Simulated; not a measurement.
# Single-point calculation, with input and output: GaSbP2

GaSbP2 (R3m, 4 atoms in the cell), computed with DFT, PBEsol, plane waves, PAW, no spin polarisation.

The structure was made by swapping elements on the sites of another compound; it need not be a known phase.

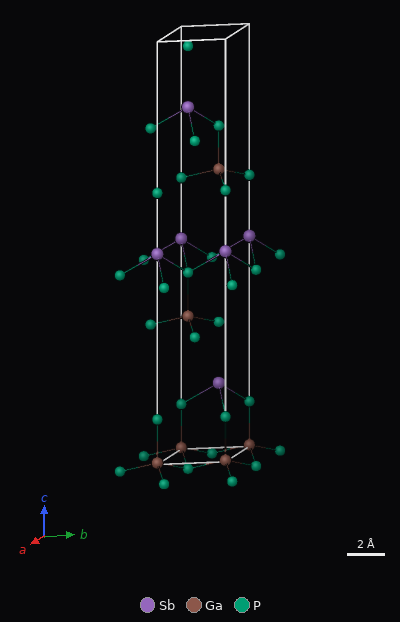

*The structure (ball-and-stick view of the cell 3 times as large as that of the calculation, set on its symmetry axes, seen slightly off an axis; bonded neighbours outside the cell are drawn too).*

## Input file
```yaml
crystal:
  lattice:
    - [1.9061648377, 1.1005247821, 7.99789869]
    - [-1.9061648377, 1.1005247821, 7.99789869]
    - [0.0, -2.2010495643, 7.9978986899]
  atoms:
    - { symbol: Sb, position: [0.4978655663, 0.4978655663, 0.4978655663] }
    - { symbol: Ga, position: [0.0034842934, 0.0034842934, 0.0034842934] }
    - { symbol: P, position: [0.1064534711, 0.1064534711, 0.1064534711] }
    - { symbol: P, position: [0.6421956691, 0.6421956691, 0.6421956691] }
basis:
  ecutwfc: 420
kpoints:
  mp_grid: { grid: [12, 12, 12] }
hamiltonian:
  xc: pbesol
scf:
  occupations: { method: gaussian, width: 0.1 }
  mixing: { algorithm: msr1, beta: 0.05, ndim: 16 }
output:
  forces: true
  eigenvalues: true
  stress: true
```

Command:
```bash
dft run input.yaml --threads 1 --pin off --max-ram 2560MiB --backend cpu --events-out ev --progress --plain --runs-dir out
```

## The program's output
```
basis.fft_grid_basis auto: the FFT boxes are laid along the combinations [[1, 0, -1], [0, 1, -1], [0, 0, 1]] of the cell's own vectors, 3.812, 3.812 and 8.295 Å long. The dense box has 27×27×60 points. Along the cell's own vectors, as sized, it would have 60×60×60, 4.94 times as many. Of the 6 symmetry operations that the crystal satisfies within crystal.symmetry.tolerance (time reversal apart; of a slab, those that keep its plane) the dense box along the cell's own vectors carries 6, and the one as laid loses 4 of those. basis.fft_grid_basis: typed keeps the cell's own vectors: state it where this run's energies or levels are differenced outside the engine with another run's, or held beside a run that keeps those vectors.
Engine: dft, aarch64-unknown-linux-gnu
Pseudopotentials: kind: paw
Pseudopotential: Sb, paw, valence charge 15, recommended cutoff 420 eV (normal), Sb.paw
Pseudopotential: Ga, paw, valence charge 13, recommended cutoff 420 eV (normal), Ga.paw
Pseudopotential: P, paw, valence charge 5, recommended cutoff 420 eV (normal), P.paw
Functional definition: PBEsol
  exchange = pbesol_x
  correlation = pbesol_c
Crystal: 4 atoms, lattice volume = 100.667 Å³
Basis set: ecut = 420 eV, 1971 PW (Γ), FFT grids on a1−a3, a2−a3, a3, exchange–correlation on 54×54×120 points (8 copies of the dense FFT grid, shifted against one another)
Bands: 23, of which v1, the nominal top of the filled ones, is band 19 counted from 1 (18 counted from 0)
Symmetry: 6 space group operations
Space group: R3m (ITA 160), of the structure as read, at distance tolerance 4.7e-5 Å
k-points: 189 of 1728 (time reversal used)
Non-local potential: Sb, projectors of the file, l = 0: 2, l = 1: 2, l = 2: 2, l = 3: 2
Non-local potential: Ga, projectors of the file, l = 0: 2, l = 1: 2, l = 2: 3, l = 3: 1
Non-local potential: P, projectors of the file, l = 0: 2, l = 1: 2, l = 2: 2
PAW form: soft (Blöchl's): semilocal exchange-correlation on the pseudo side does not see the compensation charge
PAW frozen core: Sb, regenerated for the run's functional, and the local potential with it (the file was generated under x = pbe(κ = 0.804, μ = 0.2195149727645171), c = pbe(β = 0.06672455060314922))
PAW frozen core: Ga, regenerated for the run's functional, and the local potential with it (the file was generated under x = pbe(κ = 0.804, μ = 0.2195149727645171), c = pbe(β = 0.06672455060314922))
PAW frozen core: P, regenerated for the run's functional, and the local potential with it (the file was generated under x = pbe(κ = 0.804, μ = 0.2195149727645171), c = pbe(β = 0.06672455060314922))
PAW one-centre angular grid: Sb, 590 points (default); XC on 64 Gauss nodes
PAW one-centre angular grid: Ga, 590 points (default); XC on 64 Gauss nodes
PAW one-centre angular grid: P, 110 points (default); XC on 64 Gauss nodes
Initial density: superposition of atomic densities (neutral atoms: chi_scale 0, normalization atom), corrected by the library's trained network
Initial wavefunctions: pseudopotential atomic-orbital guess
Functional: x = pbesol(κ = 0.804, μ = 0.12345679012345678), c = pbesol(β = 0.046)
SCF iter   1: F=—  HF=-11631.154817 eV  |F-HF|=—  |Δ(HF+E_count)|=         —  Δρ=4.75e-3  dr2=5.83e-2  ethr=1.77e-3  ⟨swp⟩=6.9  Hψ=22421  notcnv=0
preconditioner: auto → LDOS  [metal: Δε(μ)=0.023 eV  Ē_g=11.024 eV  σ=0.100 eV  W_gap=0.13  n_scr=28 (ndim 16)  ℏωp=19.6 eV  f_vac=0.041  D(μ)=0.66/eV (n_scr^D=2)  β=0.05 kept]
SCF iter   2: F=—  HF=-11631.148735 eV  |F-HF|=—  |Δ(HF+E_count)|=   6.08e-3  Δρ=4.47e-3  dr2=4.72e-2  ethr=1.53e-4  ⟨swp⟩=2.0  Hψ=6615  notcnv=0
SCF iter   3: F=—  HF=-11631.138947 eV  |F-HF|=—  |Δ(HF+E_count)|=   9.79e-3  Δρ=2.40e-3  dr2=7.69e-3  ethr=1.24e-4  ⟨swp⟩=2.0  Hψ=7141  notcnv=0
SCF iter   4: F=—  HF=-11631.136992 eV  |F-HF|=—  |Δ(HF+E_count)|=   1.95e-3  Δρ=1.73e-3  dr2=2.64e-3  ethr=2.02e-5  ⟨swp⟩=2.3  Hψ=7001  notcnv=0
SCF iter   5: F=—  HF=-11631.135896 eV  |F-HF|=—  |Δ(HF+E_count)|=   1.10e-3  Δρ=5.59e-4  dr2=2.87e-4  ethr=6.94e-6  ⟨swp⟩=2.8  Hψ=8401  notcnv=0
SCF iter   6: F=—  HF=-11631.135842 eV  |F-HF|=—  |Δ(HF+E_count)|=   5.41e-5  Δρ=8.99e-5  dr2=7.16e-6  ethr=7.56e-7  ⟨swp⟩=2.0  Hψ=7062  notcnv=0
SCF iter   7: F=—  HF=-11631.135841 eV  |F-HF|=—  |Δ(HF+E_count)|=   8.24e-7  Δρ=3.00e-5  dr2=1.16e-6  ethr=1.88e-8  ⟨swp⟩=2.0  Hψ=7983  notcnv=0
SCF iter   8: F=—  HF=-11631.135841 eV  |F-HF|=—  |Δ(HF+E_count)|=   9.93e-8  Δρ=1.07e-5  dr2=1.27e-7  ethr=3.05e-9  ⟨swp⟩=2.9  Hψ=7882  notcnv=0
SCF iter   9: F=-11631.135841 eV  HF=-11631.135841 eV  |F-HF|=1.48e-8  |Δ(HF+E_count)|=   2.89e-9  Δρ=2.49e-6  dr2=1.97e-8  ethr=2.63e-10  ⟨swp⟩=7.4  Hψ=20192  notcnv=0
SCF 1 converged in 9 iterations: F = -11631.135841 eV  dr2 = 1.97e-8
  greatest PAW one-centre occupation: 0.997 electrons in one spin orbital (limit 2), on the Sb atom at site 0 (counted from 0), in its partial waves of l = 2
SCF converged after 9 iterations
Free energy (F): -11631.135841 eV
Harris-Foulkes:  -11631.135841 eV  (|F-HF|=1.48e-8)
Internal energy: -11631.132432 eV  (E = F + TS)
E sigma→0 (E₀):  -11631.134137 eV
Entropy (-TS):   -0.003409 eV (-0.852 meV/atom)
Fermi energy:    6.818101 eV
--- Per-component energies (eV) ---
  E_band       = -283.222564
  E_kinetic    = 461.391557
  E_local      = -4308.119660  (includes V_loc(G=0)·N_el)
  E_nonlocal   = 858.073688
  E_hartree    = 1949.440493
  E_xc         = -326.762649
  E_vxc        = -274.405830  (∫ρ·V_xc dr)
  E_paw        = -7556.558933  (= ΣΔE_a)
  E_vpaw       = -919.040238  (= ΣTr[D̂ρ^β])
  E_aug_tail   = -0.000113  (compensation charges beyond the density's cutoff)
  E_ewald      = -2709.883842
  E_core_change = 1.287027  (= ΣΔE_core)
  E_smearing   = -0.003409  (= −TS)
  E_closure    = 0.000000  (closes the sum)
  Σ components = -11631.135841   (vs F -11631.135841, Δ=0.00e0)
--- Forces (eV/Å), atoms counted from 1 ---
  atom   1  Sb     0.00000000     0.00000000    -0.00705401
  atom   2  Ga     0.00000000    -0.00000000     0.00263769
  atom   3  P      0.00000000    -0.00000000     0.00304687
  atom   4  P     -0.00000000    -0.00000000     0.00145709
  max |Σ_I F_I| component: 8.76e-5 eV/Å
--- Stress (GPa, compression-positive) ---
        0.019486       0.000000      -0.000000
        0.000000       0.019486       0.000000
       -0.000000       0.000000      -0.007327
  P = ⅓ Tr σ = 0.0105 GPa (0.105 kbar)
--- Band table (eV; the first three rows and the last of 189) ---
  k-point 0: bands = ["-22.8001", "-22.8001", "-22.7425", "-22.7425", "-22.7308", "-7.9287", "-7.8168", "-7.8168", "-7.7357", "-7.7357", "-6.7819", "-4.6784", "-1.2823", "3.8187", "5.0256", "5.0256", "5.1102", "6.3986", "6.3986", "7.6681", "8.7240", "8.7240", "9.0809"]
  k-point 1: bands = ["-22.8002", "-22.7987", "-22.7432", "-22.7427", "-22.7300", "-7.9257", "-7.8203", "-7.8146", "-7.7370", "-7.7345", "-6.6989", "-4.6007", "-1.2564", "3.6536", "4.4152", "4.8714", "5.2971", "5.8080", "6.2408", "7.9787", "8.6833", "8.8994", "9.6092"]
  k-point 2: bands = ["-22.8007", "-22.7950", "-22.7449", "-22.7430", "-22.7279", "-7.9187", "-7.8285", "-7.8089", "-7.7405", "-7.7307", "-6.4526", "-4.3709", "-1.2158", "2.8874", "3.7455", "4.5132", "4.8794", "5.5233", "5.8727", "7.6449", "9.2661", "9.2777", "9.9621"]
  k-point 188: bands = ["-22.8000", "-22.8000", "-22.7425", "-22.7425", "-22.7308", "-7.9294", "-7.8168", "-7.8168", "-7.7357", "-7.7357", "-6.7500", "-4.8114", "-0.8152", "2.3366", "5.0442", "5.0442", "6.3383", "6.3383", "7.1086", "7.4643", "8.8154", "8.8154", "8.9294"]
```

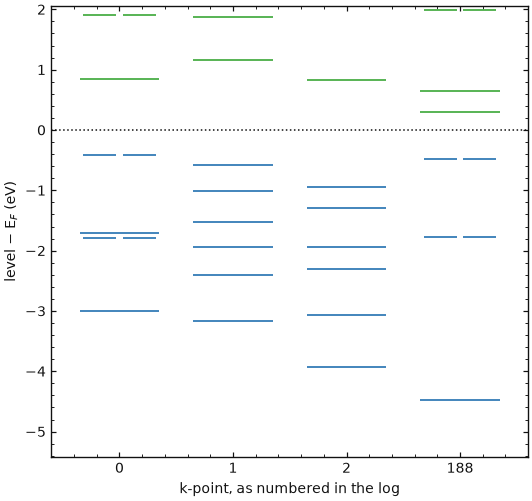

*Kohn–Sham levels near the Fermi level (dotted) at the few k-points that the log prints; levels within 0.02 eV of each other stand side by side.*

The system is metallic on the full mesh.

## Summary

```tsv
quantity	value
outcome	converged
space group (tolerance 0.01 Å)	R3m (160)
electrons treated	38
free energy	−11631.1358 eV
Fermi energy	6.818 eV
gap on the k-point mesh	none (metallic)
pressure	0.01 GPa
largest force (length of the vector)	0.007 eV/Å
hardware	1 thread of Arm Neoverse V1, 24 GiB of memory available, shared host
wall time	50 s
peak memory	0.6 GiB
```

## Remarks

Settings chosen away from the usual ones: scf.mixing.algorithm set to msr1; scf.mixing.beta set to 0.05; scf.mixing.ndim set to 16.
